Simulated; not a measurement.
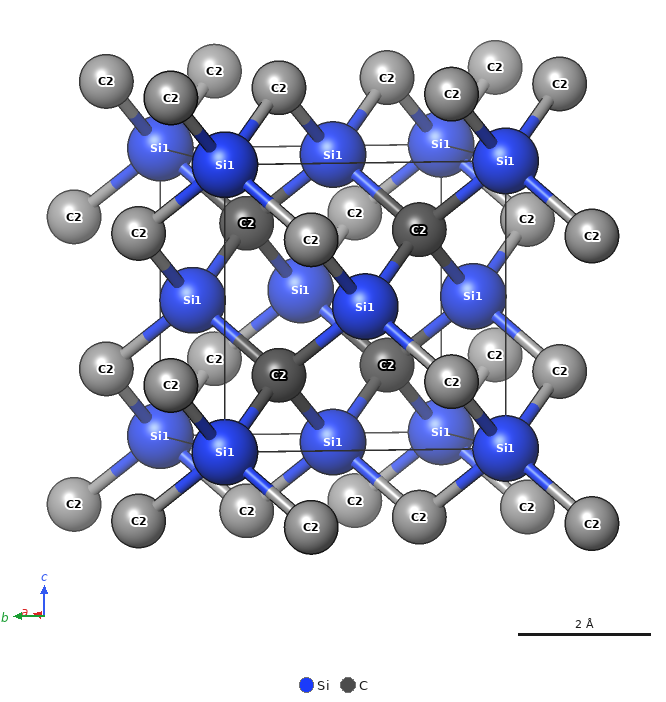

Figure 1. The structure as given in the input (ball-and-stick view of the cell 4 times as large as that of the calculation, set on its symmetry axes, seen at an oblique angle; neighbours outside the cell are drawn fainter; atoms are numbered from 1 in the order of the input). Near neighbours in the crystal (not all of them lie inside the picture): Si has 4 C at 1.90 Å; C has 4 Si at 1.90 Å.

# Geometry relaxation of SiC

SiC (2 atoms in the cell), computed with DFT PBE, scalar-relativistic, plane waves, PAW, no spin polarisation.

The structure derives from an entry of the Crystallography Open Database. It belongs to a series of runs on one base structure; here: cell and atoms relaxed tightly for response. Figures and captions count atoms from 1; the log counts them from 0 in places.

**The program's output**
```
Engine: dft, x86_64-unknown-linux-gnu
Pseudopotentials: kind: paw
Pseudopotential: Si, paw, valence charge 4, recommended cutoff 420 eV (normal), Si.paw
Pseudopotential: C, paw, valence charge 4, recommended cutoff 420 eV (normal), C.paw
Functional definition: PBE
  parameter kappa = 0.804
  parameter beta = 0.06672455060314922
  exchange = pbe_x(kappa = kappa, mu = beta*pi^2/3)
  correlation = pbe_c(beta = beta)
Crystal: 2 atoms, lattice volume = 21.003 Å³
Basis set: ecut = 420 eV, 411 PW (Γ), exchange–correlation on 48×48×48 points (8 copies of the dense FFT grid, shifted against one another)
Bands: 8, of which v1, the nominal top of the filled ones, is band 4 counted from 1 (3 counted from 0)
Symmetry: 24 space group operations
Space group: F-43m (ITA 216), of the structure as read, at distance tolerance 2.8e-5 Å
k-points: 47 of 1000 (time reversal used)
Non-local potential: Si, projectors of the file, l = 0: 2, l = 1: 2, l = 2: 2
Non-local potential: C, projectors of the file, l = 0: 2, l = 1: 2, l = 2: 1
PAW form: soft (Blöchl's): semilocal exchange-correlation on the pseudo side does not see the compensation charge
PAW one-centre angular grid: Si, 110 points (default); XC on 64 Gauss nodes
PAW one-centre angular grid: C, 110 points (default); XC on 64 Gauss nodes
Initial density: superposition of atomic densities (neutral atoms: chi_scale 0, normalization atom), corrected by the library's trained network
Initial wavefunctions: pseudopotential atomic-orbital guess
Functional: x = pbe(κ = 0.804, μ = 0.2195149727645171), c = pbe(β = 0.06672455060314922)
SCF iter   1: F=—  HF=-887.160237 eV  |F-HF|=—  |Δ(HF+E_count)|=         —  Δρ=2.39e-3  dr2=1.28e-3  ethr=1.77e-3  ⟨swp⟩=4.7  Hψ=2648  notcnv=0  defer=72
preconditioner: auto → none  [insulator: Δε(μ)=1.348 eV  Ē_g=13.903 eV  n_scr=0 (ndim 8)  ℏωp=22.9 eV  f_vac=0.000  ε∞_Penn≈3.7]
SCF iter   2: F=—  HF=-887.160121 eV  |F-HF|=—  |Δ(HF+E_count)|=   1.16e-4  Δρ=8.96e-4  dr2=1.13e-4  ethr=1.60e-5  ⟨swp⟩=2.7  Hψ=991  notcnv=0  defer=87
SCF iter   3: F=—  HF=-887.160122 eV  |F-HF|=—  |Δ(HF+E_count)|=   1.22e-6  Δρ=3.66e-4  dr2=7.34e-6  ethr=1.41e-6  ⟨swp⟩=2.7  Hψ=560  notcnv=0  defer=62
SCF iter   4: F=—  HF=-887.160152 eV  |F-HF|=—  |Δ(HF+E_count)|=   2.98e-5  Δρ=4.17e-5  dr2=3.35e-7  ethr=9.17e-8  ⟨swp⟩=2.2  Hψ=592  notcnv=0  defer=11
iter 5 did not close the SCF: its close was put off for the readings that it lacked (scf_convergence_deferred on its scf_iter line)
SCF iter   5: F=-887.160152 eV  HF=-887.160152 eV  |F-HF|=1.56e-9  |Δ(HF+E_count)|=   1.41e-7  Δρ=3.08e-6  dr2=1.09e-9  ethr=4.18e-9  ⟨swp⟩=2.2  Hψ=552  notcnv=0  defer=19
SCF iter   6: F=-887.160152 eV  HF=-887.160152 eV  |F-HF|=2.50e-11  |Δ(HF+E_count)|=   2.02e-9  Δρ=3.77e-7  dr2=1.97e-11  ethr=1.36e-11  ⟨swp⟩=3.7  Hψ=1898  notcnv=0
SCF 1 converged in 6 iterations: F = -887.160152 eV  dr2 = 1.97e-11
  greatest PAW one-centre occupation: 0.643 electrons in one spin orbital (limit 2), on the C atom at site 1 (counted from 0), in its partial waves of l = 0
relax step   1: F+E_penalty+E_count = -887.16015199 eV  Δ(F+E_penalty+E_count) = +0.000e0 eV  max|allowed force component| = 3.701e-16 eV/Å  Δτ_max = 0.0000 Å  P = +0.002 GPa  Ω = 21.003 Å³  (6 SCF iters, dr2 threshold 1.00e-7 eV, accepted)
Initial density: handed on by an earlier stage of this run
Initial wavefunctions: pseudopotential atomic-orbital guess (no wavefunctions were taken with the density)
iter 1 solved again at ethr=1.20e-7 eV; its pass at ethr=3.10e-3 eV (dr2=9.57e-6 eV) is discarded
SCF iter   1: F=—  HF=-887.160150 eV  |F-HF|=—  |Δ(HF+E_count)|=         —  Δρ=9.50e-7  dr2=1.09e-10  ethr=1.20e-7  ⟨swp⟩=2.7  Hψ=3689  notcnv=0  defer=88
eigensolver tolerance schedule: the retry pair's looser diagonalisation over-reported the residual by 87353.61 of it (diagonalisation noise at an unbounded share of the residual, at the tolerance the schedule requests for it); recorded, not acted on — ethr = c·dr2/N_el stays at c = 1.0e-1
preconditioner: auto → none  [insulator: Δε(μ)=1.373 eV  Ē_g=13.910 eV  n_scr=0 (ndim 8)  ℏωp=22.9 eV  f_vac=0.000  ε∞_Penn≈3.7]
SCF iter   2: F=—  HF=-887.160152 eV  |F-HF|=—  |Δ(HF+E_count)|=   1.75e-6  Δρ=8.13e-7  dr2=1.22e-10  ethr=1.37e-12  ⟨swp⟩=3.2  Hψ=736  notcnv=0  defer=10
SCF iter   3: F=—  HF=-887.160152 eV  |F-HF|=—  |Δ(HF+E_count)|=  2.35e-11  Δρ=4.31e-7  dr2=2.56e-11  ethr=1.37e-12  ⟨swp⟩=1.9  Hψ=476  notcnv=0  defer=10
SCF iter   4: F=—  HF=-887.160152 eV  |F-HF|=—  |Δ(HF+E_count)|=  1.25e-12  Δρ=2.07e-7  dr2=5.79e-12  ethr=3.19e-13 (applied; sched 1.00e-12)  ⟨swp⟩=1.1  Hψ=387  notcnv=0  defer=10
SCF iter   5: F=-887.160152 eV  HF=-887.160152 eV  |F-HF|=3.41e-13  |Δ(HF+E_count)|=    0.00e0  Δρ=3.56e-8  dr2=1.54e-13  ethr=1.00e-12  ⟨swp⟩=5.0  Hψ=2207  notcnv=0
SCF 2 converged in 5 iterations: F = -887.160152 eV  dr2 = 1.54e-13
relax step   2: F+E_penalty+E_count = -887.16015199 eV  Δ(F+E_penalty+E_count) = -1.035e-11 eV  max|allowed force component| = 4.071e-16 eV/Å  Δτ_max = 0.0000 Å  P = +0.002 GPa  Ω = 21.003 Å³  stress off target by 2.23e-3 GPa  SCF on the basis re-selected at this cell (its energy is not comparable with the rows above)  (5 SCF iters)
```

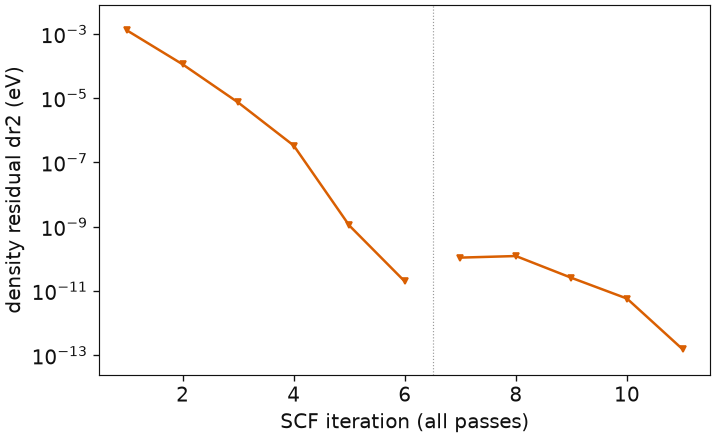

Figure 2. Convergence of the self-consistent field: density residual dr2 against the SCF iteration. The dotted lines part the SCF passes of the relaxation: geometry steps, rejected trials and re-solves on a re-selected basis. The passes take 6 and 5 iterations.

```
basis re-selected at this cell: Δ(F+E_penalty+E_count) = -1.035e-11 eV, ΔP = +0.000 GPa vs the last step (what re-selecting the basis moved, of the pressure what is left beyond the Pulay correction that the steps carried, after the strain that the cell walked since its last selection, with what the two solves' SCF thresholds leave and, on support functions, any second-order correction that the steps lacked; it is no measure of the basis error at this ecutwfc). This SCF's stress stands 2.23e-3 GPa from its target on what of the cell is left free (relax.cell.stress_tol is 1.00e-2 GPa) and its largest allowed force component is 4.07e-16 eV/Å (relax.f_tol is 1.00e-3 eV/Å): within both
SCF converged after 5 iterations
Free energy (F): -887.160152 eV
Harris-Foulkes:  -887.160152 eV  (|F-HF|=3.41e-13)
Internal energy: -887.160152 eV  (E = F + TS)
E sigma→0 (E₀):  -887.160152 eV
Fermi energy:    9.292851 eV
--- Per-component energies (eV) ---
  E_band       = 27.508508
  E_kinetic    = 134.918062
  E_local      = -105.318070  (includes V_loc(G=0)·N_el)
  E_nonlocal   = 51.664428
  E_hartree    = 32.204349
  E_xc         = -105.236965
  E_vxc        = -109.023164  (∫ρ·V_xc dr)
  E_paw        = -612.021473  (= ΣΔE_a)
  E_vpaw       = -9.141454  (= ΣTr[D̂ρ^β])
  E_aug_tail   = 0.000011  (compensation charges beyond the density's cutoff)
  E_ewald      = -283.370492
  E_smearing   = -0.000000  (= −TS)
  E_closure    = 0.000000  (closes the sum)
  Σ components = -887.160152   (vs F -887.160152, Δ=0.00e0)
--- Forces (eV/Å), atoms counted from 1 ---
  atom   1  Si     0.00000000    -0.00000000     0.00000000
  atom   2  C     -0.00000000     0.00000000     0.00000000
  max |Σ_I F_I| component: 2.78e-17 eV/Å
--- Stress (GPa, compression-positive) ---
        0.002228       0.000000      -0.000000
       -0.000000       0.002228       0.000000
       -0.000000       0.000000       0.002228
  P = ⅓ Tr σ = 0.0022 GPa (0.022 kbar)
--- Band table (eV; the first three rows and the last of 47) ---
  k-point 0: bands = ["-5.9943", "9.2929", "9.2929", "9.2929", "15.3326", "16.4996", "16.4996", "16.4996"]
  k-point 1: bands = ["-5.8012", "8.2859", "9.1596", "9.1596", "15.6208", "16.7402", "16.7402", "16.7496"]
  k-point 2: bands = ["-5.2308", "6.1803", "8.8537", "8.8537", "15.3575", "17.1016", "17.1016", "17.9282"]
  k-point 46: bands = ["-0.8456", "2.1836", "4.5597", "4.7767", "13.9577", "17.2491", "19.1945", "20.3620"]
--- Relaxed structure (1 steps of the walk, 1 accepted, 1 SCFs on fresh bases) ---
  F+E_penalty+E_count = -887.16015199 eV   max|allowed force component| = 4.071e-16 eV/Å   (the final SCF, on the basis selected at the relaxed cell)
  cell:  # Å, volume = 21.0031 Å³
    - [0.0, 2.1898675892, 2.1898675892]
    - [2.1898675892, 0.0, 2.1898675892]
    - [2.1898675892, 2.1898675892, 0.0]
  atoms:
    - { symbol: Si, position: [0.0, 0.0, 0.0] }
    - { symbol: C, position: [0.25, 0.25, 0.25] }
```

**Trajectory as extended XYZ (Å, eV, eV/Å), 2 frames, from step=1 to step=2**
```
2
Lattice="0.0000 2.1899 2.1899 2.1899 0.0000 2.1899 2.1899 2.1899 0.0000" Properties=species:S:1:pos:R:3:forces:R:3 step=1 energy=-887.16015 pressure_GPa=0.00
Si    0.0000    0.0000    0.0000    0.0000   0.0000   0.0000
C     1.0949    1.0949    1.0949    0.0000   0.0000   0.0000
2
Lattice="0.0000 2.1899 2.1899 2.1899 0.0000 2.1899 2.1899 2.1899 0.0000" Properties=species:S:1:pos:R:3:forces:R:3 step=2 energy=-887.16015 pressure_GPa=0.00
Si    0.0000    0.0000    0.0000    0.0000   0.0000   0.0000
C     1.0949    1.0949    1.0949    0.0000   0.0000   0.0000
```

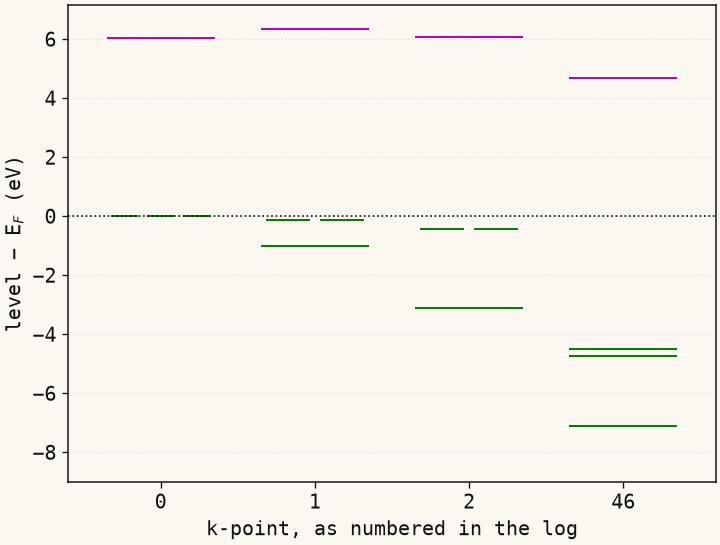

Figure 3. Kohn–Sham levels near the Fermi level (dotted) at the few k-points that the log prints; levels within 0.02 eV of each other stand side by side. Among these points the highest filled and lowest empty levels are 4.66 eV apart; the gap on the full mesh, 1.37 eV, has an edge at a point that isn't printed.

This output came from the following input.

**The input**
```yaml
crystal:
  lattice:
    - [0.0, 2.1898675892, 2.1898675892]
    - [2.1898675892, 0.0, 2.1898675892]
    - [2.1898675892, 2.1898675892, 0.0]
  atoms:
    - { symbol: Si, position: [0.0, 0.0, 0.0] }
    - { symbol: C, position: [0.25, 0.25, 0.25] }
basis:
  ecutwfc: 420
kpoints:
  mp_grid: { grid: [10, 10, 10] }
hamiltonian:
  xc: pbe
scf:
  occupations: { method: fixed }
output:
  forces: true
  stress: true
  eigenvalues: true
relax:
  adjacent_minimum: "off"
  f_tol: 0.001
  max_steps: 60
  cell: { stress_tol: 0.01 }
```

Launched with:
```bash
dft run input.yaml --threads 1 --pin off --max-ram 3072MiB --backend cpu --events-out ev --progress --plain --runs-dir out
```

**Summary**

| quantity | value |
| --- | --- |
| outcome | converged |
| space group (tolerance 0.01 Å) | F-43m (216) |
| electrons treated | 8 |
| free energy | −887.1602 eV |
| Fermi energy | 9.293 eV |
| gap on the k-point mesh | 1.37 eV |
| pressure | 0.00 GPa |
| final volume | 21.00 Å³ |
| largest force (length of the vector) at the end | under 0.001 eV/Å |
| final cell | a = 3.097 Å, b = 3.097 Å, c = 3.097 Å, α = 60.00°, β = 60.00°, γ = 60.00° |
| hardware | 1 thread of Intel Xeon @ 2.50GHz (Skylake/Cascade Lake), 189 GiB of memory available, shared host |
| wall time | 7.5 s |
| peak memory | 0.3 GiB |
